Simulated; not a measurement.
**MoGe (triplet): wB97M-V, B2PLYP, RPA-PBE over vertical spin and charge gaps, def2-TZVPP**

How well do these functionals follow the top wave-function level for MoGe (triplet) over vertical spin and charge gaps?

Computed with an electronic-structure code, Gaussian basis. Level: def2-TZVPP, all electrons in the functionals, frozen cores in the correlation of double hybrids and RPA.

The runs, in order: wB97M-V, B2PLYP, RPA-PBE, at charge 0, triplet; charge 0, singlet; charge 0, quintet; charge 1, doublet; charge 1, quartet.

12 further runs of the same task are left out: 9 for a known fault of the program, 3 set aside as unsound or not needed.

## (1) The geometry

The geometry is a PBE0/def2-TZVP stationary point (not a proven minimum). No spin-orbit coupling is included. Elements past krypton take def2 core potentials. The filled d shell of Ge may be among the frozen orbitals whatever the setting's name suggests; the logs give the count.

2 atoms, charge 0, spin multiplicity 3.

Atoms are counted from 1 here; the program's logs count them from 0.

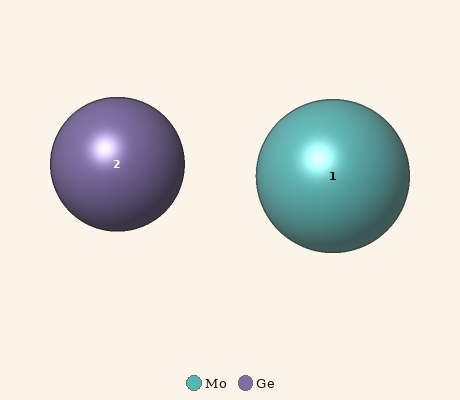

The geometry (molybdenum teal, germanium purple); atoms are numbered from 1 in the order of the file.

No dispersion term is added; wB97M-V holds VV10 nonlocal correlation.

The geometry shown and the zero of energy belong to the point charge 0, triplet. The yardstick, UCCSD(T), and other wave-function levels (R restricted, U unrestricted, valence and pair active spaces) come from earlier runs.

## (2) wB97M-V, charge 0, triplet

The input, in.yaml:

```yaml
crystal:
  periodic: [false, false, false]
  atoms:
    - {symbol: Mo, position_ang: [0.000000, 0.000000, 0.000000]}
    - {symbol: Ge, position_ang: [0.000000, 0.000000, 2.316000]}
basis:
  gaussian: {orbitals: def2-TZVPP}
magnetization: {spin_polarized: true, initial_magnetization: 2}
hamiltonian: {xc: {name: wB97M-V}}
output: {orbitals: {seedname: orbitals}}
```

Launch:

```
$ dft run in.yaml --threads 2 --pin off --events-out ev --progress --plain --max-ram 23808MiB --backend cuda --devices 0, --max-vram 18GiB
```

Output, cut to the lines that bear on the results:

```text
Functional definition: wB97M-V
  name "wB97M-V"
  cite "Mardirossian & Head-Gordon, J. Chem. Phys. 144, 214110 (2016) doi:10.1063/1.4952647"
  cite "Becke, J. Chem. Phys. 107, 8554 (1997) doi:10.1063/1.475007"
  cite "Vydrov & Van Voorhis, J. Chem. Phys. 133, 244103 (2010) doi:10.1063/1.3521275"
  # Of w^i u^j: cxij and so on, Table III.
[...]
  gx(w, u) = 1 - cx + cx01*u + cx10*w
  gss(w, u) = css00 + css04*u^4 + css10*w + css20*w^2 + css43*w^4*u^3
  gos(w, u) = cos00 + cos10*w + (cos20 + cos21*u)*w^2 + (cos60 + cos61*u)*w^6
[...]
      + integral(e_c_pw_mod_opposite_spin*gos(b97_w_opposite, b97_u_opposite)) + vv10(b, c)
712 factors; their error is unknown
133 factors; integrals over basis functions are off by at most 1.3e-4 eV
[...]
mean field -58364.80705421 eV, -2144.8670981553 hartree, gradient 1.7e-5 eV, S^2 3.833709; 14 other end points of the search recorded, 0 dependent functions left out
reference -58364.80709402 eV, -2144.8670996181 hartree; 24, 22 occupied and 80, 82 virtual orbitals, 712 factors
Total energy: -58364.80709402 eV, -2144.8670996181 hartree
```

Run time: 19 s. Hardware: 1 × H100 (card shared with other runs) with 2 threads of AMD EPYC 7R13, shared host; peak host memory 0.94 GiB.

From the report: ⟨S²⟩ of the determinant 3.834 (pure triplet: 2.00). The determinant is far from a pure spin state, so its energy mixes those of several spin states (harmless only where they are near-degenerate, as at dissociation).

## (3) wB97M-V, charge 0, singlet

Edit in.yaml of step 2 so:

```diff
@@ -7,3 +7,3 @@
   gaussian: {orbitals: def2-TZVPP}
-magnetization: {spin_polarized: true, initial_magnetization: 2}
+magnetization: {spin_polarized: true, initial_magnetization: 0}
 hamiltonian: {xc: {name: wB97M-V}}
```

Launch:

```
$ dft run in.yaml --threads 1 --pin off --events-out ev --progress --plain --max-ram 3968MiB --backend cpu
```

Output, cut to the lines that bear on the results:

```text
Functional definition: wB97M-V
  name "wB97M-V"
  cite "Mardirossian & Head-Gordon, J. Chem. Phys. 144, 214110 (2016) doi:10.1063/1.4952647"
  cite "Becke, J. Chem. Phys. 107, 8554 (1997) doi:10.1063/1.475007"
  cite "Vydrov & Van Voorhis, J. Chem. Phys. 133, 244103 (2010) doi:10.1063/1.3521275"
  # Of w^i u^j: cxij and so on, Table III.
[...]
  gx(w, u) = 1 - cx + cx01*u + cx10*w
  gss(w, u) = css00 + css04*u^4 + css10*w + css20*w^2 + css43*w^4*u^3
  gos(w, u) = cos00 + cos10*w + (cos20 + cos21*u)*w^2 + (cos60 + cos61*u)*w^6
[...]
      + integral(e_c_pw_mod_opposite_spin*gos(b97_w_opposite, b97_u_opposite)) + vv10(b, c)
712 factors; their error is unknown
133 factors; integrals over basis functions are off by at most 1.3e-4 eV
[...]
mean field -58363.96572013 eV, -2144.8361796978 hartree, gradient 1.4e-6 eV, S^2 2.599185; 17 other end points of the search recorded, 0 dependent functions left out
reference -58363.96575717 eV, -2144.8361810591 hartree; 23, 23 occupied and 81, 81 virtual orbitals, 712 factors
Total energy: -58363.96575717 eV, -2144.8361810591 hartree
```

It took 6.1 min on 1 thread of AMD EPYC 7R13, shared host; peak memory 0.55 GiB.

From the report: ⟨S²⟩ of the determinant 2.599 (pure singlet: 0.00). The determinant is far from a pure spin state, so its energy mixes those of several spin states (harmless only where they are near-degenerate, as at dissociation).

From charge 0, triplet: +0.841 eV.

## (4) wB97M-V, charge 0, quintet

The input, in.yaml:

```yaml
crystal:
  periodic: [false, false, false]
  atoms:
    - {symbol: Mo, position_ang: [0.000000, 0.000000, 0.000000]}
    - {symbol: Ge, position_ang: [0.000000, 0.000000, 2.316000]}
basis:
  gaussian: {orbitals: def2-TZVPP}
magnetization: {spin_polarized: true, initial_magnetization: 4}
hamiltonian: {xc: {name: wB97M-V}}
output: {forces: true, orbitals: {seedname: orbitals}}
```

Launch:

```
$ dft run in.yaml --threads 2 --pin off --events-out ev --progress --plain --max-ram 23808MiB --backend cuda --devices 0, --max-vram 18GiB
```

Output, cut to the lines that bear on the results:

```text
Functional definition: wB97M-V
  name "wB97M-V"
  cite "Mardirossian & Head-Gordon, J. Chem. Phys. 144, 214110 (2016) doi:10.1063/1.4952647"
  cite "Becke, J. Chem. Phys. 107, 8554 (1997) doi:10.1063/1.475007"
  cite "Vydrov & Van Voorhis, J. Chem. Phys. 133, 244103 (2010) doi:10.1063/1.3521275"
  # Of w^i u^j: cxij and so on, Table III.
[...]
  gx(w, u) = 1 - cx + cx01*u + cx10*w
  gss(w, u) = css00 + css04*u^4 + css10*w + css20*w^2 + css43*w^4*u^3
  gos(w, u) = cos00 + cos10*w + (cos20 + cos21*u)*w^2 + (cos60 + cos61*u)*w^6
[...]
      + integral(e_c_pw_mod_opposite_spin*gos(b97_w_opposite, b97_u_opposite)) + vv10(b, c)
712 factors; their error is unknown
133 factors; integrals over basis functions are off by at most 1.3e-4 eV
[...]
mean field -58365.04235465 eV, -2144.8757452868 hartree, gradient 4.4e-6 eV, S^2 6.496071; 8 other end points of the search recorded, 0 dependent functions left out
[...]
reference -58365.04239147 eV, -2144.8757466399 hartree; 25, 21 occupied and 79, 83 virtual orbitals, 712 factors
Total energy: -58365.04239147 eV, -2144.8757466399 hartree
Atom 0 at     0.000000     0.000000     0.000000 Å, force     0.000000    -0.000000    -1.707876 eV/Å
Atom 1 at     0.000000     0.000000     2.316000 Å, force    -0.000000     0.000000     1.707876 eV/Å
Dipole moment:    -0.000000    -0.000000    -0.578451 e Å
```

Run time: 9.5 s. Hardware: 1 × H100 (card shared with other runs) with 2 threads of AMD EPYC 7R13, shared host; peak host memory 0.93 GiB.

From the report: ⟨S²⟩ of the determinant 6.496 (pure quintet: 6.00).

From charge 0, triplet: -0.235 eV.

## (5) wB97M-V, charge 1, doublet

Edit in.yaml of step 4 so:

```diff
@@ -7,3 +7,4 @@
   gaussian: {orbitals: def2-TZVPP}
-magnetization: {spin_polarized: true, initial_magnetization: 4}
+total_charge: 1
+magnetization: {spin_polarized: true, initial_magnetization: 1}
 hamiltonian: {xc: {name: wB97M-V}}
```

Same command.

Output, cut to the lines that bear on the results:

```text
Functional definition: wB97M-V
  name "wB97M-V"
  cite "Mardirossian & Head-Gordon, J. Chem. Phys. 144, 214110 (2016) doi:10.1063/1.4952647"
  cite "Becke, J. Chem. Phys. 107, 8554 (1997) doi:10.1063/1.475007"
  cite "Vydrov & Van Voorhis, J. Chem. Phys. 133, 244103 (2010) doi:10.1063/1.3521275"
  # Of w^i u^j: cxij and so on, Table III.
[...]
  gx(w, u) = 1 - cx + cx01*u + cx10*w
  gss(w, u) = css00 + css04*u^4 + css10*w + css20*w^2 + css43*w^4*u^3
  gos(w, u) = cos00 + cos10*w + (cos20 + cos21*u)*w^2 + (cos60 + cos61*u)*w^6
[...]
      + integral(e_c_pw_mod_opposite_spin*gos(b97_w_opposite, b97_u_opposite)) + vv10(b, c)
712 factors; their error is unknown
133 factors; integrals over basis functions are off by at most 1.3e-4 eV
[...]
mean field -58357.51355825 eV, -2144.5990671221 hartree, gradient 2.3e-6 eV, S^2 2.262592; 13 other end points of the search recorded, 0 dependent functions left out
[...]
reference -58357.51359730 eV, -2144.5990685574 hartree; 23, 22 occupied and 81, 82 virtual orbitals, 712 factors
Total energy: -58357.51359730 eV, -2144.5990685574 hartree
Atom 0 at     0.000000     0.000000     0.000000 Å, force     0.000000    -0.000000     0.342356 eV/Å
Atom 1 at     0.000000     0.000000     2.316000 Å, force    -0.000000     0.000000    -0.342356 eV/Å
Dipole moment:    -0.000000    -0.000000    -0.649658 e Å
```

Run time: 49 s. Hardware: 1 × H100 (card shared with other runs) with 2 threads of AMD EPYC 7R13, shared host; peak host memory 0.94 GiB.

From the report: ⟨S²⟩ of the determinant 2.263 (pure doublet: 0.75). The determinant is far from a pure spin state, so its energy mixes those of several spin states (harmless only where they are near-degenerate, as at dissociation).

From charge 0, triplet: +7.293 eV.

## (6) wB97M-V, charge 1, quartet

Edit in.yaml of step 5 so:

```diff
@@ -8,3 +8,3 @@
 total_charge: 1
-magnetization: {spin_polarized: true, initial_magnetization: 1}
+magnetization: {spin_polarized: true, initial_magnetization: 3}
 hamiltonian: {xc: {name: wB97M-V}}
```

Same command.

Output, cut to the lines that bear on the results:

```text
Functional definition: wB97M-V
  name "wB97M-V"
  cite "Mardirossian & Head-Gordon, J. Chem. Phys. 144, 214110 (2016) doi:10.1063/1.4952647"
  cite "Becke, J. Chem. Phys. 107, 8554 (1997) doi:10.1063/1.475007"
  cite "Vydrov & Van Voorhis, J. Chem. Phys. 133, 244103 (2010) doi:10.1063/1.3521275"
  # Of w^i u^j: cxij and so on, Table III.
[...]
  gx(w, u) = 1 - cx + cx01*u + cx10*w
  gss(w, u) = css00 + css04*u^4 + css10*w + css20*w^2 + css43*w^4*u^3
  gos(w, u) = cos00 + cos10*w + (cos20 + cos21*u)*w^2 + (cos60 + cos61*u)*w^6
[...]
      + integral(e_c_pw_mod_opposite_spin*gos(b97_w_opposite, b97_u_opposite)) + vv10(b, c)
712 factors; their error is unknown
133 factors; integrals over basis functions are off by at most 1.3e-4 eV
[...]
mean field -58358.11258088 eV, -2144.6210807978 hartree, gradient 4.6e-6 eV, S^2 4.759680; 12 other end points of the search recorded, 0 dependent functions left out
[...]
reference -58358.11262586 eV, -2144.6210824507 hartree; 24, 21 occupied and 80, 83 virtual orbitals, 712 factors
Total energy: -58358.11262586 eV, -2144.6210824507 hartree
Atom 0 at     0.000000     0.000000     0.000000 Å, force     0.000000     0.000000    -1.348148 eV/Å
Atom 1 at     0.000000     0.000000     2.316000 Å, force    -0.000000     0.000000     1.348148 eV/Å
Dipole moment:    -0.000000    -0.000000    -0.633716 e Å
```

Wall time 14 s (1 × H100 (card shared with other runs) with 2 threads of AMD EPYC 7R13, shared host); peak host memory 0.93 GiB.

From the report: ⟨S²⟩ of the determinant 4.760 (pure quartet: 3.75). The determinant is far from a pure spin state, so its energy mixes those of several spin states (harmless only where they are near-degenerate, as at dissociation).

From charge 0, triplet: +6.694 eV.

## (7) B2PLYP, charge 0, triplet

The input, in.yaml:

```yaml
crystal:
  periodic: [false, false, false]
  atoms:
    - {symbol: Mo, position_ang: [0.000000, 0.000000, 0.000000]}
    - {symbol: Ge, position_ang: [0.000000, 0.000000, 2.316000]}
basis:
  gaussian: {orbitals: def2-TZVPP}
magnetization: {spin_polarized: true, initial_magnetization: 2}
hamiltonian: {xc: {name: B2PLYP}}
correlation: {electrons: outside_noble_gas}
```

Launched as before.

Output, cut to the lines that bear on the results:

```text
Functional definition: B2PLYP
  name "B2PLYP"
  cite "Grimme, J. Chem. Phys. 124, 034108 (2006) doi:10.1063/1.2148954"
  cite "Becke, Phys. Rev. A 38, 3098 (1988) doi:10.1103/PhysRevA.38.3098"
  cite "Lee, Yang & Parr, Phys. Rev. B 37, 785 (1988) doi:10.1103/PhysRevB.37.785"
[...]
703 factors; integrals over basis functions are off by at most 1.3e-3 eV
[...]
mean field -58352.46190218 eV, -2144.4134221859 hartree, gradient 1.8e-6 eV, S^2 4.101752; 12 other end points of the search recorded, 0 dependent functions left out
18 core orbitals not correlated: weight in the atoms' cores, before any rotation towards them, 0.999 or more for the frozen orbitals, at most 0.001 for the correlated occupied ones
reference -58352.46201878 eV, -2144.4134264707 hartree; 6, 4 occupied and 80, 82 virtual orbitals, 703 factors
second order -7.04343042 eV of doubles, -0.00000000 eV of singles
Total energy: -58354.36374499 eV, -2144.4833136200 hartree
```

It took 8 s on 1 × H100 (card shared with other runs) with 2 threads of AMD EPYC 7R13, shared host; peak host memory 0.8 GiB.

From the report: ⟨S²⟩ of the determinant 4.102 (pure triplet: 2.00). The determinant is far from a pure spin state, so its energy mixes those of several spin states (harmless only where they are near-degenerate, as at dissociation).

## (8) B2PLYP, charge 0, singlet

Edit in.yaml of step 7 so:

```diff
@@ -7,3 +7,3 @@
   gaussian: {orbitals: def2-TZVPP}
-magnetization: {spin_polarized: true, initial_magnetization: 2}
+magnetization: {spin_polarized: true, initial_magnetization: 0}
 hamiltonian: {xc: {name: B2PLYP}}
```

Launch:

```
$ dft run in.yaml --threads 1 --pin off --events-out ev --progress --plain --max-ram 3968MiB --backend cpu
```

Output, cut to the lines that bear on the results:

```text
Functional definition: B2PLYP
  name "B2PLYP"
  cite "Grimme, J. Chem. Phys. 124, 034108 (2006) doi:10.1063/1.2148954"
  cite "Becke, Phys. Rev. A 38, 3098 (1988) doi:10.1103/PhysRevA.38.3098"
  cite "Lee, Yang & Parr, Phys. Rev. B 37, 785 (1988) doi:10.1103/PhysRevB.37.785"
[...]
703 factors; integrals over basis functions are off by at most 1.3e-3 eV
[...]
mean field -58351.55019944 eV, -2144.3799177281 hartree, gradient 2.2e-6 eV, S^2 3.007343; 22 other end points of the search recorded, 0 dependent functions left out
18 core orbitals not correlated: weight in the atoms' cores, before any rotation towards them, 0.999 or more for the frozen orbitals, at most 0.000 for the correlated occupied ones
reference -58351.55031404 eV, -2144.3799219395 hartree; 5, 5 occupied and 81, 81 virtual orbitals, 703 factors
second order -7.67904386 eV of doubles, -0.00000000 eV of singles
Total energy: -58353.62365588 eV, -2144.4561158468 hartree
```

It took 2.2 min on 1 thread of AMD EPYC 7R13, shared host; peak memory 0.36 GiB.

From the report: ⟨S²⟩ of the determinant 3.007 (pure singlet: 0.00). The determinant is far from a pure spin state, so its energy mixes those of several spin states (harmless only where they are near-degenerate, as at dissociation).

From charge 0, triplet: +0.740 eV.

## (9) B2PLYP, charge 0, quintet

Edit in.yaml of step 8 so:

```diff
@@ -7,3 +7,3 @@
   gaussian: {orbitals: def2-TZVPP}
-magnetization: {spin_polarized: true, initial_magnetization: 0}
+magnetization: {spin_polarized: true, initial_magnetization: 4}
 hamiltonian: {xc: {name: B2PLYP}}
```

Launch:

```
$ dft run in.yaml --threads 2 --pin off --events-out ev --progress --plain --max-ram 23808MiB --backend cuda --devices 0, --max-vram 18GiB
```

Output, cut to the lines that bear on the results:

```text
Functional definition: B2PLYP
  name "B2PLYP"
  cite "Grimme, J. Chem. Phys. 124, 034108 (2006) doi:10.1063/1.2148954"
  cite "Becke, Phys. Rev. A 38, 3098 (1988) doi:10.1103/PhysRevA.38.3098"
  cite "Lee, Yang & Parr, Phys. Rev. B 37, 785 (1988) doi:10.1103/PhysRevB.37.785"
[...]
703 factors; integrals over basis functions are off by at most 1.3e-3 eV
[...]
mean field -58352.74951119 eV, -2144.4239916219 hartree, gradient 1.7e-6 eV, S^2 7.014726; 12 other end points of the search recorded, 0 dependent functions left out
18 core orbitals not correlated: weight in the atoms' cores, before any rotation towards them, 0.999 or more for the frozen orbitals, at most 0.001 for the correlated occupied ones
reference -58352.74962386 eV, -2144.4239957625 hartree; 7, 3 occupied and 79, 83 virtual orbitals, 703 factors
second order -6.78118509 eV of doubles, -0.00000000 eV of singles
Total energy: -58354.58054383 eV, -2144.4912808305 hartree
```

Run time: 9.5 s. Hardware: 1 × H100 (card shared with other runs) with 2 threads of AMD EPYC 7R13, shared host; peak host memory 0.81 GiB.

From the report: ⟨S²⟩ of the determinant 7.015 (pure quintet: 6.00). The determinant is far from a pure spin state, so its energy mixes those of several spin states (harmless only where they are near-degenerate, as at dissociation).

From charge 0, triplet: -0.217 eV.

## (10) B2PLYP, charge 1, doublet

Edit in.yaml of step 9 so:

```diff
@@ -7,3 +7,4 @@
   gaussian: {orbitals: def2-TZVPP}
-magnetization: {spin_polarized: true, initial_magnetization: 4}
+total_charge: 1
+magnetization: {spin_polarized: true, initial_magnetization: 1}
 hamiltonian: {xc: {name: B2PLYP}}
```

Launched as before.

Output, cut to the lines that bear on the results:

```text
Functional definition: B2PLYP
  name "B2PLYP"
  cite "Grimme, J. Chem. Phys. 124, 034108 (2006) doi:10.1063/1.2148954"
  cite "Becke, Phys. Rev. A 38, 3098 (1988) doi:10.1103/PhysRevA.38.3098"
  cite "Lee, Yang & Parr, Phys. Rev. B 37, 785 (1988) doi:10.1103/PhysRevB.37.785"
[...]
703 factors; integrals over basis functions are off by at most 1.3e-3 eV
[...]
mean field -58345.30513151 eV, -2144.1504157148 hartree, gradient 7.7e-7 eV, S^2 2.622945; 22 other end points of the search recorded, 0 dependent functions left out
18 core orbitals not correlated: weight in the atoms' cores, before any rotation towards them, 0.999 or more for the frozen orbitals, at most 0.001 for the correlated occupied ones
reference -58345.30525327 eV, -2144.1504201894 hartree; 5, 4 occupied and 81, 82 virtual orbitals, 703 factors
second order -6.93776648 eV of doubles, -0.00000000 eV of singles
Total energy: -58347.17845022 eV, -2144.2192589076 hartree
```

Run time: 32 s. Hardware: 1 × H100 (card shared with other runs) with 2 threads of AMD EPYC 7R13, shared host; peak host memory 0.8 GiB.

From the report: ⟨S²⟩ of the determinant 2.623 (pure doublet: 0.75). The determinant is far from a pure spin state, so its energy mixes those of several spin states (harmless only where they are near-degenerate, as at dissociation).

From charge 0, triplet: +7.185 eV.

## (11) B2PLYP, charge 1, quartet

Edit in.yaml of step 10 so:

```diff
@@ -8,3 +8,3 @@
 total_charge: 1
-magnetization: {spin_polarized: true, initial_magnetization: 1}
+magnetization: {spin_polarized: true, initial_magnetization: 3}
 hamiltonian: {xc: {name: B2PLYP}}
```

Same command.

Output, cut to the lines that bear on the results:

```text
Functional definition: B2PLYP
  name "B2PLYP"
  cite "Grimme, J. Chem. Phys. 124, 034108 (2006) doi:10.1063/1.2148954"
  cite "Becke, Phys. Rev. A 38, 3098 (1988) doi:10.1103/PhysRevA.38.3098"
  cite "Lee, Yang & Parr, Phys. Rev. B 37, 785 (1988) doi:10.1103/PhysRevB.37.785"
[...]
703 factors; integrals over basis functions are off by at most 1.3e-3 eV
[...]
mean field -58345.98019004 eV, -2144.1752236583 hartree, gradient 1.5e-6 eV, S^2 4.991792; 14 other end points of the search recorded, 0 dependent functions left out
18 core orbitals not correlated: weight in the atoms' cores, before any rotation towards them, 0.999 or more for the frozen orbitals, at most 0.001 for the correlated occupied ones
reference -58345.98031411 eV, -2144.1752282176 hartree; 6, 3 occupied and 80, 83 virtual orbitals, 703 factors
second order -6.05496919 eV of doubles, -0.00000000 eV of singles
Total energy: -58347.61515579 eV, -2144.2353075413 hartree
```

Wall time 6 s (1 × H100 (card shared with other runs) with 2 threads of AMD EPYC 7R13, shared host); peak host memory 0.81 GiB.

From the report: ⟨S²⟩ of the determinant 4.992 (pure quartet: 3.75). The determinant is far from a pure spin state, so its energy mixes those of several spin states (harmless only where they are near-degenerate, as at dissociation).

From charge 0, triplet: +6.749 eV.

## (12) RPA-PBE, charge 0, triplet

The input, in.yaml:

```yaml
crystal:
  periodic: [false, false, false]
  atoms:
    - {symbol: Mo, position_ang: [0.000000, 0.000000, 0.000000]}
    - {symbol: Ge, position_ang: [0.000000, 0.000000, 2.316000]}
basis:
  gaussian: {orbitals: def2-TZVPP}
magnetization: {spin_polarized: true, initial_magnetization: 2}
hamiltonian: {xc: {name: PBE}}
correlation: {method: rpa, electrons: outside_noble_gas}
```

Same command.

Output, cut to the lines that bear on the results:

```text
Functional definition: PBE
  name "PBE"
  cite "Perdew, Burke & Ernzerhof, Phys. Rev. Lett. 77, 3865 (1996) doi:10.1103/PhysRevLett.77.3865"
  parent pbe
[...]
703 factors; integrals over basis functions are off by at most 1.3e-3 eV
[...]
mean field -58362.88300341 eV, -2144.7963905924 hartree, gradient 3.5e-6 eV, S^2 2.948273; 20 other end points of the search recorded, 0 dependent functions left out
18 core orbitals not correlated: weight in the atoms' cores, before any rotation towards them, 0.999 or more for the frozen orbitals, at most 0.000 for the correlated occupied ones
reference -58307.19092667 eV, -2142.7497445218 hartree; 6, 4 occupied and 80, 82 virtual orbitals, 703 factors
Total energy: -58319.57995116 eV, -2143.2050327739 hartree
```

Run time: 27 s. Hardware: 1 × H100 (card shared with other runs) with 2 threads of AMD EPYC 7R13, shared host; peak host memory 0.89 GiB.

From the report: ⟨S²⟩ of the determinant 2.948 (pure triplet: 2.00). The determinant is far from a pure spin state, so its energy mixes those of several spin states (harmless only where they are near-degenerate, as at dissociation).

(Part 1 of 2 ends here.)
